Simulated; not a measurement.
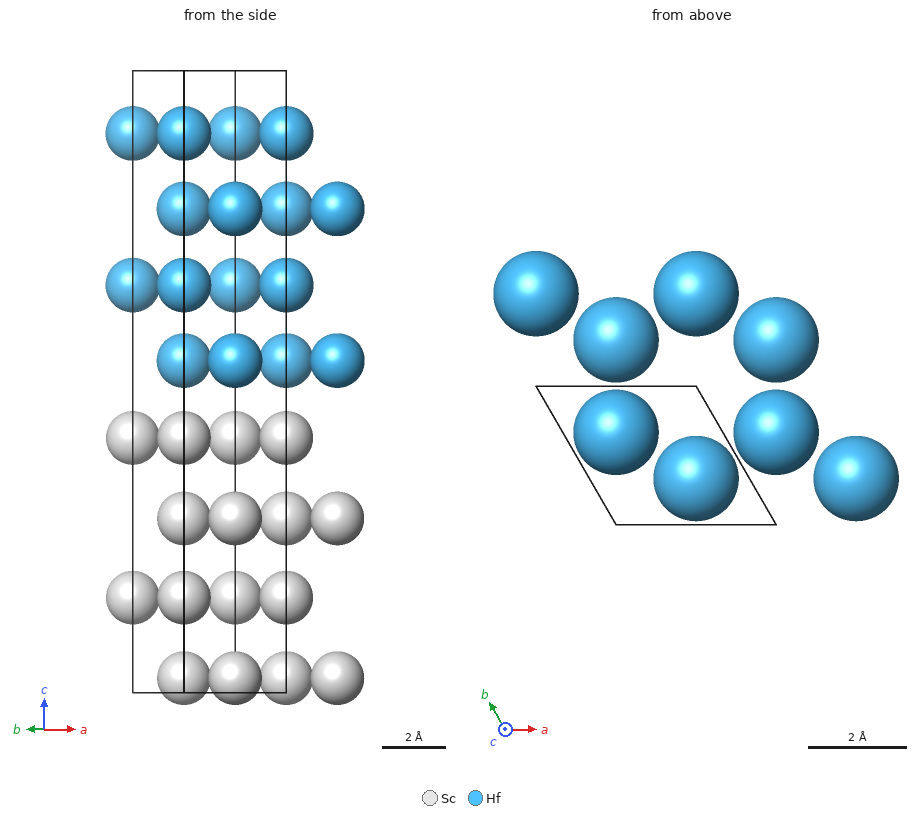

A spheres-only picture of a periodic stack of two materials, seen from the side and from above; the box is the simulation cell in a reduced setting, and 2×2 cells are drawn in the plane (a layer on the cell's face shows at both ends).

Q: Which materials form the stack, and in what orientation?

A: Sc (0 0 1) (P6_3/mmc, 4 atoms) and Hf (0 0 1) (P6_3/mmc, 4 atoms).

Q: Give the in-plane cell and the period of the stack.

A: The in-plane vectors are 3.28 and 3.28 Å long, those of Sc, to which Hf is strained; the stack repeats after 19.9 Å.

The atoms and the stacking vector were relaxed with the program, DFT PBEsol, scalar-relativistic, plane waves, PAW, the in-plane cell held. The two parents, named as they started, are listed structures, not always the stable forms, and thin layers can change their stacking on relaxation.

Time and hardware: the PBEsol cell relaxation behind this (8 atoms in its input) took 1.7 min of wall time on one thread (processor not recorded). The program was a development build.
